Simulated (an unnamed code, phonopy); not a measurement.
## NaH: free energy at 300 K against volume, fitted and tested on a withheld row

System: NaH, 1 Na and 1 H in the cell, space group Fm-3m. From the study “NaH (Fm-3m): thermal expansion from first principles”.

Method: DFT PBE+D3(BJ), scalar-relativistic, plane waves, PAW (unnamed code).

Computed values, one withheld:

```
volume (Å³/atom)  free energy at 300 K (meV/atom)
          13.126                             7.33
          13.324                             5.62
          13.459                             4.74
            13.8                             3.41
          14.149                             3.26
          14.508                             4.24
          14.876                                ?
```

Q: Choose a law, fit it, and give the withheld free energy at 300 K (volume = 14.876 Å³/atom).

**Law.** Energy against volume follows the Birch–Murnaghan form, which is a polynomial in the Eulerian strain: third order, a cubic in t = (V/13.8)^(−2/3) − 1. In symbols, E = c0 + c1 t + c2 t² + c3 t³, with free energy at 300 K in meV/atom.

**Fit.** Least squares on 6 rows gives c0 = 3.4073, c1 = 43.5231, c2 = 2110.04 and c3 = 309.73.

```
volume (Å³/atom)          t  computed    fit  computed − fit
          13.126   0.033946      7.33  7.328           0.002
          13.324   0.023677      5.62  5.625          -0.005
          13.459    0.01682      4.74  4.738           0.002
            13.8          0      3.41  3.407           0.003
          14.149  -0.016512      3.26  3.263          -0.003
          14.508  -0.032804      4.24  4.239           0.001
```

The slope vanishes at t = -0.01034, so the minimum lies at V = 13.8 × (1 + t)^(−3/2) = 14.02 Å³/atom. There B = V d²E/dV² = (4/9)(1 + t)² (d²E/dt²) / V = 20.9 GPa.

**Prediction.** At volume = 14.876 Å³/atom, t = -0.048822, so the law predicts 6.276 meV/atom. The computed value is 6.29 meV/atom, 0.014 above the prediction. The row lies beyond the fitted rows, so this is an extrapolation. The miss is 5.2 times the rms residual of the fit, 0.003.

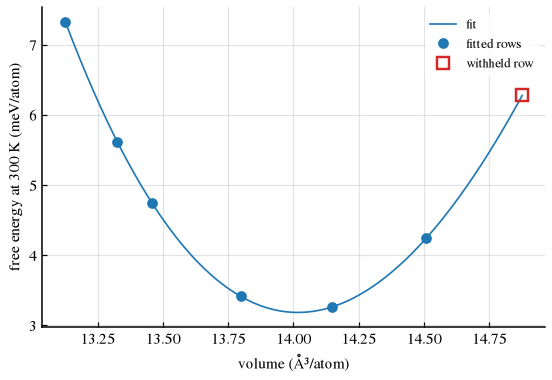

The rows, the fitted law and the withheld row.

Wall times in the study that this comes from, which may hold more runs than are used here (unnamed code, PBE+D3(BJ), NaH, 2 atoms), all on 4 threads of Intel Xeon Platinum 8488C (Sapphire Rapids), shared host:

| run | k-mesh | cutoff | q-mesh | runs | wall time |
| --- | --- | --- | --- | --- | --- |
| SCF | 6×6×6 | 420 eV | – | 1 | 1.4 s |
| cell relaxation | 8×8×8 | 420 eV | – | 3 | 0.49 to 1 s each |
| DFPT phonons and thermal expansion | 8×8×8 | 487.2 eV | 4×4×4 | 1 | 2.9 min |

[Logs are printed without paths, hosts, clocks, repeated set-up lines and the standing remarks that a program may print on its own settings, such as how far it seeks lower states.]

[Hosts, paths, dates, database ids (printed as entryN), source tags and the programs' standing remarks are cut or masked in the printed files.]

[A step with changed settings may run another functional than the one named; its input shows which.]
